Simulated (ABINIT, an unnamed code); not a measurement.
# Quasiparticle gap of BeTe (F-43m) in ABINIT, part 3 of 3

How does a plane-wave GW calculation on BeTe (F-43m) run from the first input to the gap?

ABINIT 10.8.3; PBE and many-body steps on it, plane waves. Known limits of the many-body steps: not at the basis limit; exchange with frozen shells missing; no spin-orbit coupling.

So far. Step 4 (Empty states on the mesh, 6×6×6 mesh, 425 bands): On this mesh the gap is 2.028 eV. Step 5 (Screening, 6×6×6 mesh, 417 bands, screening to 326.5 eV): Local fields lower ε∞ by 13 %.

## 6. Self-energy, 6×6×6 mesh, 417 bands, screening to 326.5 eV

The self-energy is evaluated for the states that the input lists, and the levels follow from it, in one-shot runs by the linearised quasiparticle equation.

This step: G0W0 on PBE, plane waves, norm-conserving pseudopotentials.

Contents of run.abi:

```
acell 3*1.0 Angstrom
rprim 
  -0.000000000000 2.831458787600 2.831458787600
  2.831458787600 0.000000000000 2.831458787600
  2.831458787600 2.831458787600 0.000000000000
ntypat 2
znucl 4 52
natom 2
typat 1 2
xred 
  0.000000000000 0.000000000000 0.000000000000
  0.750000000000 0.750000000000 0.750000000000
pp_dirpath "pseudos"
pseudos "Be.upf, Te.upf"
ecut 38
ngkpt 6 6 6
nshiftk 1
shiftk 0 0 0
kptopt 1
chksymbreak 0
istwfk *1
occopt 1
irdwfk 1
optdriver 4
nband 417
gwcalctyp 0
ecutsigx 38
symsigma 1
nkptgw 2
kptgw 
  0.0000000000 0.0000000000 0.0000000000
  0.5000000000 0.5000000000 0.0000000000
bdgw 
  8 13
  9 12
ecuteps 12
irdscr 1
ppmodel 1
indata_prefix "in"
outdata_prefix "out"
tmpdata_prefix "tmp"
```

The run is started by

```sh
$ OMP_NUM_THREADS=1 mpirun -n 8 abinit run.abi > log
```

Numbers of over 12 decimals in the logs are rounded to 6 here.

Output:

```text
.Version 10.8.3 of ABINIT. v10.8.2 released Aug 2026.

 Symmetries : space group F-4 3 m (#216); Bravais cF (face-center cubic)
[... echo of the input left out ...]
== DATASET  1 ==================================================================
-   mpi_nproc: 8, omp_nthreads: 1 (-1 if OMP is not activated)

--- !DatasetInfo
iteration_state: {dtset: 1, }
dimensions: {natom: 2, nkpt: 16, mband: 417, nsppol: 1, nspinor: 1, nspden: 1, mpw: 3479, }
cutoff_energies: {ecut:  38.0, pawecutdg:  -1.0, }
electrons: {nelect:   2.00000000E+01, charge:   0.00000000E+00, occopt:   1.00000000E+00, tsmear:   1.00000000E-02, }

 SIGMA: Calculation of the GW corrections

 Based on a program developped by R.W. Godby, V. Olevano, G. Onida, and L. Reining.
 Incorporated in ABINIT by V. Olevano, G.-M. Rignanese, and M. Torrent.
.Using double precision arithmetic ; gwpc =  8

[... cell and pseudopotentials left out ...]
--------------------------------------------------------------------------------

 ==== K-mesh for the wavefunctions ====
 Number of points in the irreducible wedge :    16
[... list of points left out ...]
 Together with 24 symmetry operations and time-reversal symmetry
 yields   216 points in the full Brillouin Zone.

 ==== Q-mesh for screening function ====
 Number of points in the irreducible wedge :    16
[... list of points left out ...]
 Together with 24 symmetry operations and time-reversal symmetry
 yields   216 points in the full Brillouin Zone.

 vcoul_init : cutoff-mode = AUXILIARY_FUNCTION
 q-points for optical limit:   1
     1)      0.000010    0.000020    0.000030
 setmesh: FFT mesh size selected  =    45x   45x   45
          total number of points  =        91125

 Number of electrons calculated from density =   20.0000; Expected =   20.0000
 average of density, n =  0.065279
 r_s =    1.5407
 omega_plasma =   24.6457 [eV]

 === KS Band Gaps ===
  >>>> For spin  1
   Minimum direct gap =   3.6577 [eV], located at k-point      :   0.0000  0.0000  0.0000
   Fundamental gap    =   2.0277 [eV], Top of valence bands at :   0.0000  0.0000  0.0000
                                       Bottom of conduction at :   0.5000  0.5000  0.0000
 SIGMA fundamental parameters:
 PLASMON POLE MODEL  1
 number of plane-waves for SigmaX                 3479
 number of plane-waves for SigmaC and W            609
 number of plane-waves for wavefunctions          3479
 number of bands                                   417
 number of independent spin polarizations            1
 number of spinorial components                      1
 number of k-points in IBZ                          16
 number of q-points in IBZ                          16
 number of symmetry operations                      24
 number of k-points in BZ                          216
 number of q-points in BZ                          216
 number of frequencies for dSigma/dE                 9
 frequency step for dSigma/dE [eV]                0.25
 number of omega for Sigma on real axis              0
 max omega for Sigma on real axis  [eV]           0.00
 zcut for avoiding poles [eV]                     0.10

 EPSILON^-1 parameters (SCR file):
 dimension of the eps^-1 matrix on file            609
 dimension of the eps^-1 matrix used               609
 number of plane-waves for wavefunctions          3479
 number of bands                                   417
 number of q-points in IBZ                          16
 number of frequencies                               2
 number of real frequencies                          1
 number of imag frequencies                          1

 matrix elements of self-energy operator (all in [eV])

 Perturbative Calculation

--- !SelfEnergy_ee
iteration_state: {dtset: 1, }
kpoint     : [   0.000,    0.000,    0.000, ]
spin       : 1
KS_gap     :    3.658
QP_gap     :    5.351
Delta_QP_KS:    1.694
data: !SigmaeeData |
     Band     E0 <VxcDFT>   SigX SigC(E0)      Z dSigC/dE  Sig(E)    E-E0       E
        8   3.976 -12.492 -15.162   0.879   0.801  -0.248 -13.927  -1.435   2.541
        9   3.976 -12.492 -15.162   0.879   0.801  -0.248 -13.927  -1.435   2.541
       10   3.976 -12.492 -15.162   0.879   0.801  -0.248 -13.927  -1.435   2.541
       11   7.634 -10.191  -5.636  -4.232   0.800  -0.250  -9.932   0.259   7.893
       12   7.634 -10.191  -5.636  -4.232   0.800  -0.250  -9.932   0.259   7.893
       13   7.634 -10.191  -5.636  -4.232   0.800  -0.250  -9.932   0.259   7.893

--- !SelfEnergy_ee
iteration_state: {dtset: 1, }
kpoint     : [   0.500,    0.500,    0.000, ]
spin       : 1
KS_gap     :    4.602
QP_gap     :    6.026
Delta_QP_KS:    1.424
data: !SigmaeeData |
     Band     E0 <VxcDFT>   SigX SigC(E0)      Z dSigC/dE  Sig(E)    E-E0       E
        9   1.402 -11.285 -14.720   1.646   0.788  -0.269 -12.695  -1.410  -0.008
       10   1.402 -11.285 -14.720   1.646   0.788  -0.269 -12.695  -1.410  -0.008
       11   6.004  -8.757  -4.901  -3.839   0.814  -0.228  -8.743   0.014   6.018
       12   6.690  -9.557  -5.481  -3.887   0.809  -0.236  -9.404   0.153   6.843

== END DATASET(S) ==============================================================
================================================================================

 -outvars: echo values of variables after computation  --------
           etotal      0.0000000000E+00
            nband         417
             nkpt          16
          spgroup         216
 [... the other variables as echoed above ...]

 Calculation completed.
```

This step gave:

```
G0W0 gap on the points computed              : 3.477 eV
starting gap on the mesh                     : 2.028 eV
k of the valence top                         : 0, 0, 0
k of the conduction bottom                   : 0.5, 0.5, 0
Z at the valence top                         : 0.801
Z at the conduction bottom                   : 0.814
least direct G0W0 gap on the computed points : 5.352 eV
```

The gap on the mesh goes from 2.03 eV to 3.48 eV, a correction of +1.45 eV.

Limits: finite bands, cutoff and mesh; exchange with frozen shells missing; no spin-orbit coupling. v1 is the top filled band, c1 the lowest empty one. Levels before and after the correction, in eV, zero at the valence-band top of each column:

```csv
,conduction bottom,valence top
Kohn-Sham,2.03,0.00
G0W0,3.48,0.00
```

```csv
,level,energy (eV)
Kohn-Sham,Γ v3-v1,0.000
Kohn-Sham,Γ c1-c3,3.658
Kohn-Sham,(0.5 0.5 0) v2-v1,-2.574
Kohn-Sham,(0.5 0.5 0) c1,2.028
Kohn-Sham,(0.5 0.5 0) c2,2.714
G0W0,Γ v3-v1,0.000
G0W0,Γ c1-c3,5.352
G0W0,(0.5 0.5 0) v2-v1,-2.549
G0W0,(0.5 0.5 0) c1,3.477
G0W0,(0.5 0.5 0) c2,4.302
```

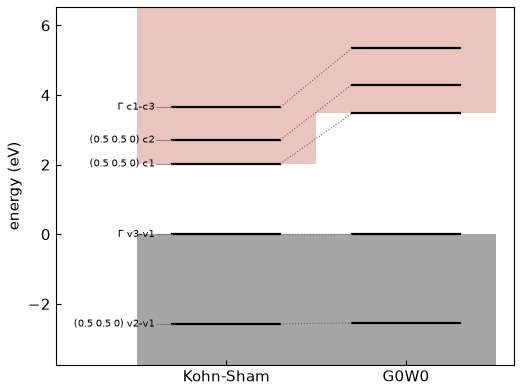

Levels before and after the correction. Shaded: valence and conduction bands.

## 8. What came out

```json
{
 "PBE gap": "2.03 eV, indirect",
 "G0W0 gap on the mesh": "3.48 eV",
 "GW settings": "6×6×6 mesh, 417 bands, screening to 326.5 eV, Godby-Needs plasmon pole",
 "known limits": "not at the basis limit; exchange with frozen shells missing; no spin-orbit coupling"
}
```

What this shows: G0W0 moves the gap on the mesh from 2.03 eV to 3.48 eV (+1.45 eV), with Z of 0.80 and 0.81 at the edges. Local fields lower the RPA ε∞ on this mesh from 8.41 to 7.30. Only 2 of the mesh's irreducible points were corrected, so a valley elsewhere could overtake. The dearest step here is «screening». Against experiment, by G0W0@PBE: the gap of 3.48 eV lies +0.78 eV from the measured 2.7 eV (indirect, quoted 1997); the gap of 3.48 eV lies +0.68 eV from the measured 2.8 eV (indirect, quoted 1997). The calculation has static nuclei and no excitons; a measured gap holds zero-point and thermal motion, which mostly lowers it. A miss this large is more than these effects usually give: tightly bound excitons can cover part of it, absorption edges can read low, one-shot GW can overshoot, and the runs shown don't tell these apart. With atoms this heavy the missing spin-orbit coupling can matter too. Bands and cutoff are finite, so the gap is not at the basis limit. The miss can reach some tenths of an eV and take either sign; the mesh is an error of its own. In the G0W0 run levels were corrected at 2 k points alone, so a gap called «on the mesh» is the least over those, and an edge elsewhere would be missed. The norm-conserving file of at least one element keeps a d shell over frozen s and p shells of the same row. Exchange with those shells is missing from the self-energy, an error of 0.3 to 0.9 eV in cases checked, whose sign depends on which edge lies on those atoms.

[Paths, hosts, dates, memory and timing lines, banners, echoed tables and standing remarks are left out of the program output.]

[Logs are printed without paths, hosts, clocks, repeated set-up lines and the standing remarks that a program may print on its own settings, such as how far it seeks lower states.]

[Runs of the session that timed out or met a known fault of the program may be left out.]

[Hosts, paths, dates, database ids (printed as entryN), source tags and the programs' standing remarks are cut or masked in the printed files.]

[G0W0 gaps are taken among the corrected bands and points alone; a level outside them can change the order at an edge.]

[Where the unnamed code stands beside ABINIT at settings called matched, ABINIT's density can come from a denser mesh and the files from another edition; pairs whose starting gaps differed by over 0.03 eV were left out, so agreement reads better than it is.]
